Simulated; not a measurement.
# Monolayer Mg2Al2Se5: surface electronic structure, part 2 of 3

How far below the vacuum do the levels of monolayer Mg2Al2Se5 lie, and where along the normal do they sit?

DFT, LDA, plane-wave PAW, default files, scalar-relativistic.

So far: The structure; The crystal that the slab is cut from.

## (3) Relaxation

System of this step: Mg2Al2Se5. The cell holds 9 atoms: 5 Se, 2 Al and 2 Mg. Its edges and angles: a = 3.887 Å, b = 3.887 Å, c = 27.685 Å, α = 90.0°, β = 90.0°, γ = 120.0°. It derives from Mg2Al2Se5. How the cell was made: sheets cut from a layered crystal; 1 sheet. Regions: L1, 1 atom (1 Se); L2, 1 atom (1 Al); L3, 1 atom (1 Se); mid, 1 atom (1 Se); rest, 5 atoms (2 Mg, 2 Se and 1 Al). Vacuum lies along c.

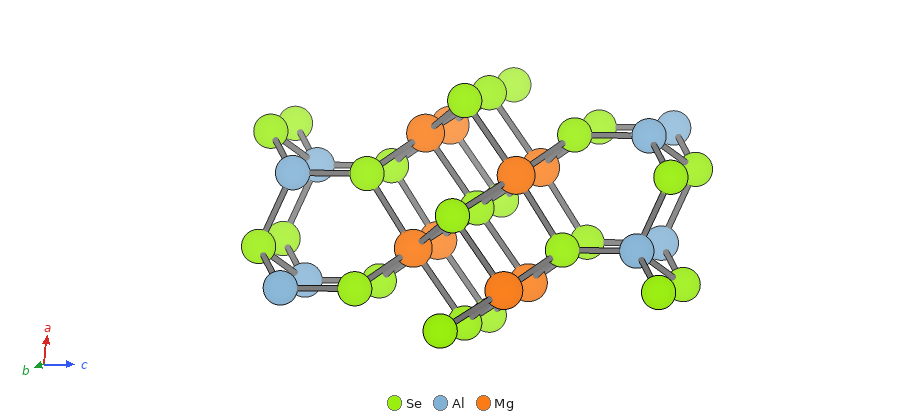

The cell of this step (selenium green, aluminium light blue, magnesium orange). 2×2×1 cells are drawn. Some periodic images of atoms are drawn too.

The cut or typed positions aren't at rest, and spectra shift with geometry, so the relaxation comes first. A dispersion term is on. Its parameters are those fitted for PBE, a rough choice beside LDA, which binds strongly by itself.

Contents of input.yaml:

```yaml
crystal:
  lattice:
    - [3.88728642, 0.0, 0.0]
    - [-1.94364321, 3.366488791, 0.0]
    - [0.0, 0.0, 27.6849024961]
  atoms:
    - { symbol: Se, position: [0.333333333, 0.666666667, 0.729094224] }
    - { symbol: Al, position: [0.666666667, 0.333333333, 0.691197953] }
    - { symbol: Se, position: [0.666666667, 0.333333333, 0.60860585] }
    - { symbol: Mg, position: [0.333333333, 0.666666667, 0.557136971] }
    - { symbol: Se, position: [0.0, 0.0, 0.5] }
    - { symbol: Mg, position: [0.666666667, 0.333333333, 0.442863029] }
    - { symbol: Se, position: [0.333333333, 0.666666667, 0.39139415] }
    - { symbol: Al, position: [0.333333333, 0.666666667, 0.308802047] }
    - { symbol: Se, position: [0.666666667, 0.333333333, 0.270905776] }
kpoints:
  mp_grid: { grid: [6, 6, 1] }
scf:
  occupations: { method: fermi_dirac, width: 0.02 }
  n_extra_bands: 9
hamiltonian:
  xc: lda
  pseudopotentials: { kind: paw }
  dispersion: d3bj
output:
  forces: true
  write_potential: true
  volumetric_format: []
relax:
  f_tol: 0.03
  max_steps: 45
```

The run is started by

```
$ dft run input.yaml --threads 2 --pin off --max-ram 6144MiB --backend cpu --events-out ev --progress --plain --runs-dir out
```

Numbers of over 12 decimals in the logs are rounded to 6 here.

The program printed:

```text
Warning: the engine holds no damping parameters fitted to this dispersion correction and functional, so the run takes those fitted to pbe (hamiltonian.dispersion, under Limitations)
[...]
Crystal: 9 atoms, lattice volume = 362.299 Å³
Basis set: ecut = 420 eV, 7161 PW (Γ)
Bands: 62, of which v1, the nominal top of the filled ones, is band 53 counted from 1 (52 counted from 0)
Symmetry: 12 space group operations
[...]
k-points: 7 of 36
[...]
SCF iter   1: F=—  HF=-31756.996798 eV  |F-HF|=—  |Δ(HF+E_count)|=         —  Δρ=3.74e-3  dr2=9.47e-2  ethr=1.77e-3  ⟨swp⟩=8.9  Hψ=1796  notcnv=0  defer=1
[...]
SCF iter   6: F=-31756.974355 eV  HF=-31756.974354 eV  |F-HF|=6.46e-7  |Δ(HF+E_count)|=   2.26e-6  Δρ=1.69e-5  dr2=1.17e-6  ethr=1.18e-8  ⟨swp⟩=9.1  Hψ=3344  notcnv=0
SCF 1 converged in 6 iterations: F = -31756.974355 eV  dr2 = 1.17e-6
[...]
relax step   1: F+E_penalty+E_count = -31756.97435471 eV  Δ(F+E_penalty+E_count) = +0.000e0 eV  max|allowed force component| = 2.262e-1 eV/Å  Δτ_max = 0.0000 Å  (6 SCF iters, dr2 threshold 2.25e-5 eV, accepted)
[...]
iter 1 solved again at ethr=2.77e-4 eV; its pass at ethr=3.10e-3 eV (dr2=2.93e-1 eV) is discarded
[...]
SCF iter   6: F=-31757.051144 eV  HF=-31757.051144 eV  |F-HF|=2.09e-7  |Δ(HF+E_count)|=   6.18e-6  Δρ=2.67e-5  dr2=2.75e-6  ethr=3.02e-9  ⟨swp⟩=9.7  Hψ=3500  notcnv=0
SCF 2 converged in 6 iterations: F = -31757.051144 eV  dr2 = 2.75e-6
relax step   2: F+E_penalty+E_count = -31757.05114419 eV  Δ(F+E_penalty+E_count) = -7.679e-2 eV  max|allowed force component| = 1.433e-1 eV/Å  Δτ_max = 0.1944 Å  (6 SCF iters, dr2 threshold 3.20e-6 eV, accepted)
SCF iter   1: F=—  HF=-31757.054857 eV  |F-HF|=—  |Δ(HF+E_count)|=         —  Δρ=7.49e-4  dr2=3.23e-3  ethr=2.40e-5  ⟨swp⟩=4.1  Hψ=784  notcnv=0  defer=29
[...]
SCF iter   5: F=-31757.054038 eV  HF=-31757.054038 eV  |F-HF|=1.81e-7  |Δ(HF+E_count)|=   3.55e-6  Δρ=1.20e-5  dr2=4.42e-7  ethr=1.21e-9  ⟨swp⟩=9.0  Hψ=3299  notcnv=0
SCF 3 converged in 5 iterations: F = -31757.054038 eV  dr2 = 4.42e-7
relax step   3: F+E_penalty+E_count = -31757.05403805 eV  Δ(F+E_penalty+E_count) = -2.894e-3 eV  max|allowed force component| = 2.986e-2 eV/Å  Δτ_max = 0.0207 Å  (5 SCF iters, dr2 threshold 1.28e-6 eV, accepted)
[...]
SCF iter   3: F=-31757.054038 eV  HF=-31757.054038 eV  |F-HF|=1.86e-8  |Δ(HF+E_count)|=   1.36e-8  Δρ=2.52e-6  dr2=4.08e-8  ethr=9.43e-11  ⟨swp⟩=8.7  Hψ=2608  notcnv=0
SCF 4 converged in 3 iterations: F = -31757.054038 eV  dr2 = 4.08e-8
relax step   4: F+E_penalty+E_count = -31757.05403818 eV  Δ(F+E_penalty+E_count) = -1.283e-7 eV  max|allowed force component| = 2.983e-2 eV/Å  Δτ_max = 0.0000 Å  (3 SCF iters, accepted)
NSCF: frozen V_eff on 7 k-points
the band table was solved once a step of the walk had ended and its energy, with any forces and stress, was formed, with the checks that follow a solve (2252 applications of the Hamiltonian). They found nothing against the state; the energy, forces and stress were not computed again (output.eigenvalues in the input reference)
WARN: The output density's exchange-correlation potential varies sharply where the density is thin. Do not read a vacuum level from v_tot or v_xc, or from such a field of the output density. On a cell that repeats whose density bears no net charge and no dipole along the vacuum's axis use v_es (v_loc + v_h of the components); under efield.dipole_correction with no amplitude use v_es + v_field, which holds any externa [...]
SCF converged after 3 iterations
Free energy (F): -31757.054038 eV
[...]
Internal energy: -31757.054038 eV  (E = F + TS)
E sigma→0 (E₀):  -31757.054038 eV
Fermi energy:    2.027280 eV
[...]
--- Forces (eV/Å), atoms counted from 1 ---
  atom   1  Se     0.00000000    -0.00000000     0.00934259
  atom   2  Al    -0.00000000     0.00000000    -0.02982910
  atom   3  Se     0.00000000     0.00000000     0.01903331
  atom   4  Mg     0.00000000    -0.00000000     0.00047883
  atom   5  Se    -0.00000000     0.00000000     0.00000000
  atom   6  Mg    -0.00000000     0.00000000    -0.00047883
  atom   7  Se    -0.00000000    -0.00000000    -0.01903331
  atom   8  Al    -0.00000000    -0.00000000     0.02982910
  atom   9  Se     0.00000000     0.00000000    -0.00934259
  max |Σ_I F_I| component: 2.31e-17 eV/Å
--- Band table (eV; the first three rows and the last of 7) ---
  k-point 0: bands = [... 49 lower, 1.0931, 1.0931, 1.3776, 1.3776, 2.6605, 2.8442, 4.7777, 5.3735, ... 5 higher]
  k-point 1: bands = [... 49 lower, 0.4678, 0.7688, 0.8995, 1.3163, 3.7290, 3.8302, 5.2081, 5.2663, ... 5 higher]
  k-point 2: bands = [... 49 lower, -0.1373, 0.4903, 0.5302, 1.0740, 3.3157, 3.4172, 4.5429, 5.0002, ... 5 higher]
  k-point 6: bands = [... 49 lower, -1.0278, -0.2819, -0.2819, 0.6404, 4.6888, 4.9194, 4.9194, 5.0266, ... 5 higher]
--- Relaxed structure (4 steps of the walk, 4 accepted, 0 SCFs on fresh bases) ---
  F+E_penalty+E_count = -31757.05403818 eV   max|allowed force component| = 2.983e-2 eV/Å
  atoms:
    - { symbol: Se, position: [0.333333, 0.666667, 0.722250] }
    - { symbol: Al, position: [0.666667, 0.333333, 0.685315] }
    - { symbol: Se, position: [0.666667, 0.333333, 0.603284] }
    - { symbol: Mg, position: [0.333333, 0.666667, 0.555066] }
    - { symbol: Se, position: [0, 0, 0.5] }
    - { symbol: Mg, position: [0.666667, 0.333333, 0.444934] }
    - { symbol: Se, position: [0.333333, 0.666667, 0.396716] }
    - { symbol: Al, position: [0.333333, 0.666667, 0.314685] }
    - { symbol: Se, position: [0.666667, 0.333333, 0.277750] }
```

Run time: 14 s. Hardware: 2 threads of Arm Neoverse V1, shared host; peak memory 0.64 GiB.

Step by step:

```csv
step,energy less that of the first step (eV),largest force component (eV/Å)
1,0.0000,0.2262
2,-0.0768,0.1433
3,-0.0797,0.0299
4,-0.0797,0.0298
```

The run keeps the 12 symmetry operations that it works with, so distortions that break them were not tested.

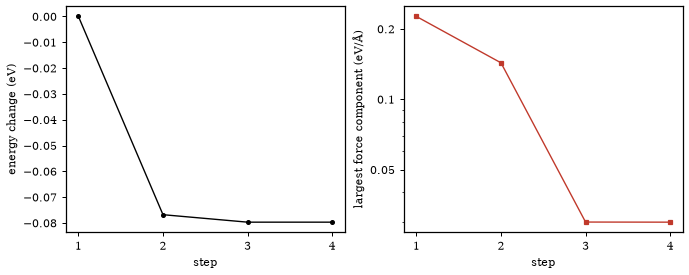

Energy and largest force along the relaxation.

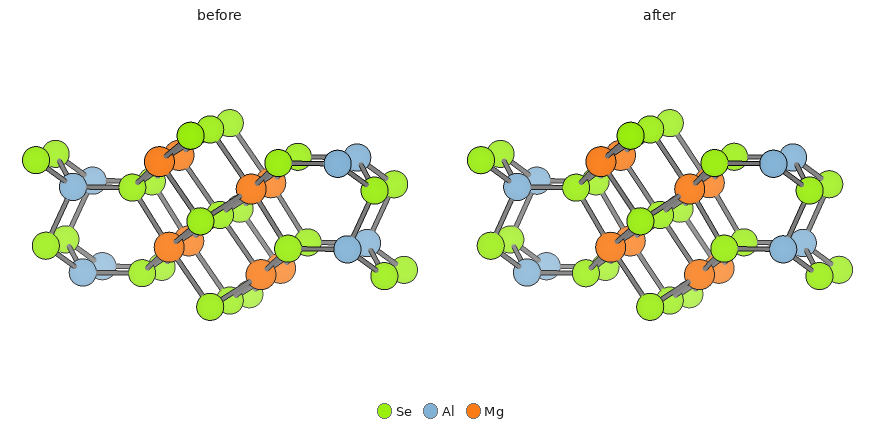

The structure before and after the relaxation, drawn at the same scale.

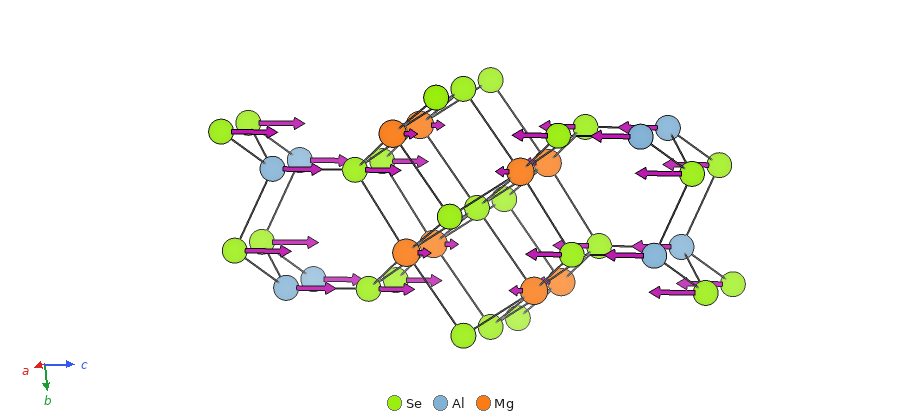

Displacements in the relaxation, exaggerated; the longest in the cell stands for 0.19 Å. 2×2×1 cells are drawn. Some periodic images of atoms are drawn too.

The atoms that moved most (Å):

| atom | dx | dy | dz | length |
| --- | --- | --- | --- | --- |
| Se9 | 0.000 | 0.000 | 0.189 | 0.189 |
| Se1 | 0.000 | 0.000 | -0.189 | 0.189 |
| Al2 | 0.000 | 0.000 | -0.163 | 0.163 |
| Al8 | 0.000 | 0.000 | 0.163 | 0.163 |
| Se7 | 0.000 | 0.000 | 0.147 | 0.147 |
| Se3 | 0.000 | 0.000 | -0.147 | 0.147 |
| Mg6 | 0.000 | 0.000 | 0.057 | 0.057 |
| Mg4 | 0.000 | 0.000 | -0.057 | 0.057 |

This step gave:

| Property | Result |
| --- | --- |
| free energy | -31757.0540 eV |
| Fermi energy | 2.027 eV |
| gap on the k-mesh | 1.283 eV |
| ionisation potential, upper face | 5.261 eV |
| upper vacuum level less the lowest empty level (Kohn–Sham affinity) | 3.978 eV |
| ionisation potential, lower face | 5.261 eV |

The relaxation ends 8.9 meV an atom lower, with a largest force component of 0.030 eV/Å.

## (4) Layer-resolved bands, DOS and potential

The main run: bands along the zone's path, the projected DOS and the planar potential.

Contents of input.yaml:

```yaml
crystal:
  lattice:
    - [3.8872864197, 0.0, 0.0]
    - [-1.9436432099, 3.3664887913, 0.0]
    - [0.0, 0.0, 27.6849024961]
  atoms:
    - { symbol: Se, position: [0.3333333333, 0.6666666667, 0.7222498329] }
    - { symbol: Al, position: [0.6666666667, 0.3333333333, 0.6853147852] }
    - { symbol: Se, position: [0.6666666667, 0.3333333333, 0.6032835994] }
    - { symbol: Mg, position: [0.3333333333, 0.6666666667, 0.5550659059] }
    - { symbol: Se, position: [0.0, 0.0, 0.5] }
    - { symbol: Mg, position: [0.6666666667, 0.3333333333, 0.4449340941] }
    - { symbol: Se, position: [0.3333333333, 0.6666666667, 0.3967164006] }
    - { symbol: Al, position: [0.3333333333, 0.6666666667, 0.3146852148] }
    - { symbol: Se, position: [0.6666666667, 0.3333333333, 0.2777501671] }
kpoints:
  mp_grid: { grid: [12, 12, 1] }
scf:
  occupations: { method: fermi_dirac, width: 0.02 }
  n_extra_bands: 12
hamiltonian:
  xc: lda
  pseudopotentials: { kind: paw }
output:
  forces: true
  write_potential: true
  volumetric_format: []
  efg: { contact_densities: true }
  dos:
    projected: true
    de: 0.05
    e_range: [-30, 12]
    method: { smearing: { sigma: 0.12, scheme: gaussian } }
  eigenstates:
    kpoints:
      - [0.33333333, 0.33333333, 0.0]
      - [0.31666667, 0.31666667, 0.0]
      - [0.3, 0.3, 0.0]
      - [0.28333333, 0.28333333, 0.0]
      - [0.26666667, 0.26666667, 0.0]
      - [0.25, 0.25, 0.0]
      # [... 40 more points ...]
      - [0.36666667, 0.26666667, 0.0]
      - [0.35, 0.3, 0.0]
    e_range: [-8.0, 6.0]
    unfold:
      supercell_matrix: [[1, 0, 0], [0, 1, 0], [0, 0, 1]]
      layers:
        axis: 3
        edges: [0.133267, 0.355701, 0.422049, 0.577951, 0.644299, 0.866732]
```

The program printed:

```text
[...]
Crystal: 9 atoms, lattice volume = 362.299 Å³
Basis set: ecut = 420 eV, 7161 PW (Γ)
Bands: 65, of which v1, the nominal top of the filled ones, is band 53 counted from 1 (52 counted from 0)
Symmetry: 12 space group operations
[...]
k-points: 19 of 144
[...]
SCF iter   1: F=—  HF=-31754.380569 eV  |F-HF|=—  |Δ(HF+E_count)|=         —  Δρ=3.83e-3  dr2=1.16e-1  ethr=1.77e-3  ⟨swp⟩=8.5  Hψ=5268  notcnv=0  defer=5
[...]
SCF iter   8: F=-31754.354102 eV  HF=-31754.354102 eV  |F-HF|=1.03e-8  |Δ(HF+E_count)|=   4.25e-8  Δρ=1.81e-6  dr2=1.70e-8  ethr=9.43e-11  ⟨swp⟩=18.7  Hψ=9788  notcnv=0
SCF 1 converged in 8 iterations: F = -31754.354102 eV  dr2 = 1.70e-8
[...]
SCF converged after 8 iterations
Free energy (F): -31754.354102 eV
[...]
Internal energy: -31754.354102 eV  (E = F + TS)
E sigma→0 (E₀):  -31754.354102 eV
Fermi energy:    2.036563 eV
[...]
--- Forces (eV/Å), atoms counted from 1 ---
  atom   1  Se    -0.00000000    -0.00000000     0.11966756
  atom   2  Al     0.00000000     0.00000000     0.05083586
  atom   3  Se     0.00000000     0.00000000     0.04120020
  atom   4  Mg    -0.00000000    -0.00000000     0.01543831
  atom   5  Se     0.00000000     0.00000000     0.00000000
  atom   6  Mg     0.00000000     0.00000000    -0.01543831
  atom   7  Se    -0.00000000    -0.00000000    -0.04120020
  atom   8  Al    -0.00000000    -0.00000000    -0.05083586
  atom   9  Se     0.00000000     0.00000000    -0.11966756
  max |Σ_I F_I| component: 3.01e-17 eV/Å
[...]
atom   1  Se V_zz =   -17.393083   η = 0.0000   by run symmetry: allowed
            electrostatic potential = -4702.668775 V   contact ρ = 261621.759398 e/Å³
  atom   2  Al V_zz =    -2.406160   η = 0.0000   by run symmetry: allowed
            electrostatic potential = -1221.283352 V   contact ρ = 9984.611660 e/Å³
  atom   3  Se V_zz =   +18.010416   η = 0.0000   by run symmetry: allowed
            electrostatic potential = -4704.052946 V   contact ρ = 261615.351293 e/Å³
  atom   4  Mg V_zz =    +0.143153   η = 0.0000   by run symmetry: allowed
            electrostatic potential = -1095.280460 V   contact ρ = 7714.398935 e/Å³
  atom   5  Se V_zz =    -3.502562   η = 0.0000   by run symmetry: allowed
            electrostatic potential = -4704.206276 V   contact ρ = 261615.716101 e/Å³
  atom   6  Mg V_zz =    +0.143153   η = 0.0000   by run symmetry: allowed
            electrostatic potential = -1095.280460 V   contact ρ = 7714.398935 e/Å³
  atom   7  Se V_zz =   +18.010416   η = 0.0000   by run symmetry: allowed
            electrostatic potential = -4704.052946 V   contact ρ = 261615.351293 e/Å³
  atom   8  Al V_zz =    -2.406160   η = 0.0000   by run symmetry: allowed
            electrostatic potential = -1221.283352 V   contact ρ = 9984.611660 e/Å³
  atom   9  Se V_zz =   -17.393083   η = 0.0000   by run symmetry: allowed
            electrostatic potential = -4702.668775 V   contact ρ = 261621.759398 e/Å³
--- Band table (eV; the first three rows and the last of 19) ---
  k-point 0: bands = [... 49 lower, 1.0919, 1.0919, 1.3755, 1.3755, 2.6597, 2.8434, 4.7765, 5.3727, ... 8 higher]
  k-point 1: bands = [... 49 lower, 0.9013, 1.0419, 1.0829, 1.3691, 3.1196, 3.2498, 5.1349, 5.4260, ... 8 higher]
  k-point 2: bands = [... 49 lower, 0.4660, 0.7670, 0.8982, 1.3143, 3.7280, 3.8293, 5.2071, 5.2654, ... 8 higher]
  k-point 18: bands = [... 49 lower, -1.0294, -0.2836, -0.2836, 0.6385, 4.6880, 4.9185, 4.9185, 5.0257, ... 8 higher]
```

Elapsed: 50 s, on 2 threads; peak memory 1 GiB.

Numbers from this step:

```
free energy                                                         : -31754.3541 eV
Fermi energy                                                        : 2.037 eV
gap on the k-mesh                                                   : 1.284 eV
share of occupied states in no projected shell                      : 0.0124 of the occupied states in the window
ionisation potential, upper face                                    : 5.264 eV
upper vacuum level less the lowest empty level (Kohn–Sham affinity) : 3.980 eV
ionisation potential, lower face                                    : 5.264 eV
```

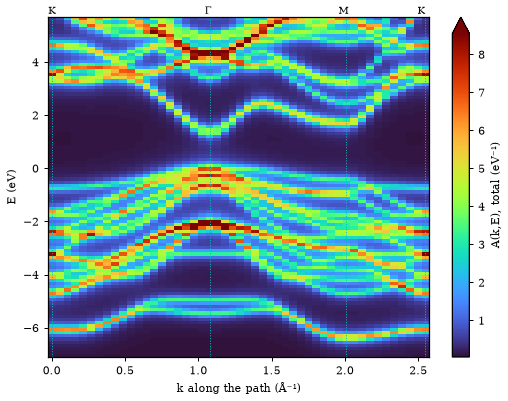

A(k,E), total over k along the path and E. Zero: valence-band maximum.

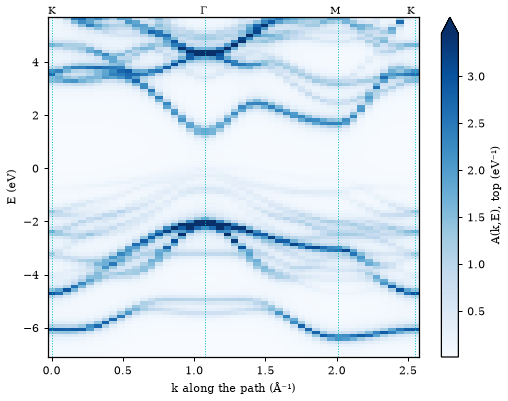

A(k,E), top over k along the path and E. Zero: valence-band maximum.

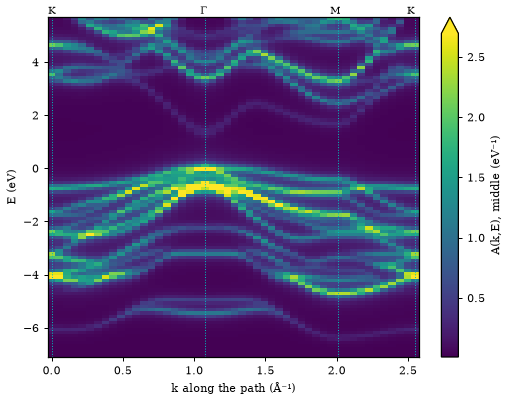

A(k,E), middle over k along the path and E. Zero: valence-band maximum.

Peaks of A(k,E) at the labelled points: for each region the eleven nearest the zero at most, each over 6 % of that point's highest, and the highest may be left out; weight and spread sum the levels within three half widths or 0.3 eV, so near peaks share levels. Peaks of the spectral function, the first 40 of 93 rows:

```
point  weight on  E (eV)  A (1/eV)  weight near the peak  rms spread of levels (eV)
    K      total   -6.06     6.416                     2                          0
    K      total   -4.68     6.564                     2                      0.005
    K      total   -4.04      6.71                     2                          0
    K      total   -3.26     9.316                     3                      0.025
    K      total   -2.42     9.578                     3                      0.017
    K      total   -1.66     6.634                     2                          0
    K      total   -0.74      3.33                     1                          0
    K      total    3.32     4.572                     3                      0.109
    K      total    3.56     8.471                     4                      0.123
    K      total    4.64     6.532                     2                          0
    K        top   -6.06      2.88                 0.902                          0
    K        top   -4.68     3.032                 0.952                      0.005
    K        top   -4.04     0.446                 0.107                          0
    K        top   -3.26     1.229                 0.378                      0.015
    K        top    -2.4     1.874                 0.582                       0.01
    K        top   -1.66     1.381                 0.419                          0
    K        top    3.32     1.625                 0.973                      0.112
    K        top    3.56     2.726                  1.36                       0.13
    K        top    4.64     1.588                 0.479                          0
    K     middle   -6.06     0.288                 0.085                          0
    K     middle   -4.04     4.176                 1.299                          0
    K     middle   -3.28     2.708                 0.871                      0.026
    K     middle   -2.42     2.441                 0.758                      0.014
    K     middle   -1.66     1.678                 0.501                          0
    K     middle   -0.74     1.811                 0.557                          0
    K     middle    3.54     1.944                 0.743                      0.094
    K     middle    4.64     2.111                 0.655                          0
    Γ      total    -3.2     3.359                     1                          0
    Γ      total   -2.04     13.48                     5                      0.079
    Γ      total   -0.62     7.769                     3                      0.096
    Γ      total   -0.28      7.81                     4                      0.142
    Γ      total       0     7.371                     4                      0.142
    Γ      total     1.3     4.076                     2                      0.092
    Γ      total    1.46     4.066                     2                      0.092
    Γ      total     3.4     3.529                     1                          0
    Γ      total    4.02     4.915                     2                      0.121
    Γ      total    4.32     14.65                     5                      0.041
    Γ      total    4.88      4.74                     2                       0.08
    Γ        top   -5.46     0.724                 0.212                          0
    Γ        top   -4.96     1.017                 0.309                          0
```

The DOS has structure finer than the step of the table below, so its rows give means over 1 eV, whole bins alone (the curve runs from -15.7 to 5.19 eV). Peaks (eV: height): total -3.3: 8.05, -2.5: 9.07, -0.7: 8.15, 4.9: 7.92; Se 4p -3.3: 6.21, -2.5: 7.73, -1.7: 6.26, -0.7: 7.66; Se 4s -13.0: 5.39, -12.0: 6.75, -11.6: 6.23; Al 3p 2.3: 1.12, 3.8: 2.25, 4.5: 2.22, 4.9: 2.47; Al 3s -6.1: 1.61, 2.4: 0.736, 3.5: 1.22, 3.8: 1.18.

* holds the states left over by the projection beside any projected weight of its own. Table of DOS by E, zero at the valence-band maximum; means over each step; values in states/eV/cell:

```csv
E (eV),total,Se 4p,Se 4s,Al 3p,Al 3s,Mg 3s,Mg 3p*
-15,0,0,0,0,0,0,0
-14,1.02,0.0156,0.730,0.108,0.155,0.00831,0
-13,3.65,0.0283,2.82,0.515,0.141,0.139,2.4e-5
-12,5.10,0.0490,4.40,0.325,0.114,0.198,0.00848
-11,0.231,0.00199,0.218,0.00300,0.00163,0.00469,8.2e-4
-10,0,0,0,0,0,0,0
-9,0,0,0,0,0,0,0
-8,0,0,0,0,0,0,0
-7,0.0172,0.0100,3.1e-4,0.00148,0.00513,8.2e-5,1.8e-4
-6,2.73,1.58,0.105,0.162,0.833,0.0202,0.0259
-5,1.78,1.12,0.114,0.121,0.291,0.114,0.0143
-4,5.53,4.16,0.122,0.791,0.0656,0.340,0.0565
-3,6.26,4.97,0.164,0.790,0.0748,0.184,0.0834
-2,6.52,5.89,0.0832,0.274,0.0252,0.101,0.140
-1,5.66,5.34,0.0406,0.0906,0.0264,0.0269,0.140
0,1.50,1.44,0.00566,0.0247,0.00384,0.00345,0.0279
1,0.0288,0.00287,0.00552,0.00785,0.0102,9.1e-4,0.00149
2,1.87,0.285,0.195,0.715,0.381,0.0666,0.225
3,3.64,0.852,0.193,0.917,0.761,0.290,0.623
4,4.72,0.951,0.221,1.39,0.544,0.535,1.08
```

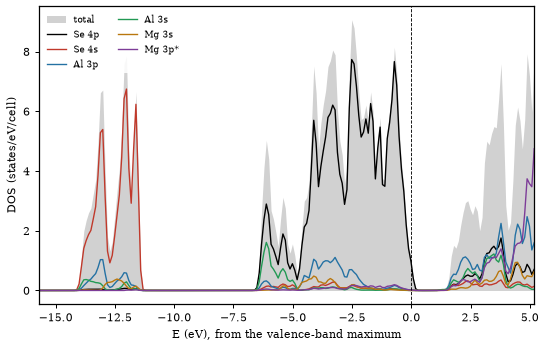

DOS, plotted against E.

[end of part 2 of 3]

[Logs are printed without paths, hosts, clocks, repeated set-up lines and the standing remarks that a program may print on its own settings, such as how far it seeks lower states.]

[Hosts, paths, dates, database ids (printed as entryN), source tags and the programs' standing remarks are cut or masked in the printed files.]

[Maps of the electrostatic potential energy from the program leave out the sawtooth potential of an applied field or a dipole correction, so their vacuum need not be flat; work functions include it.]
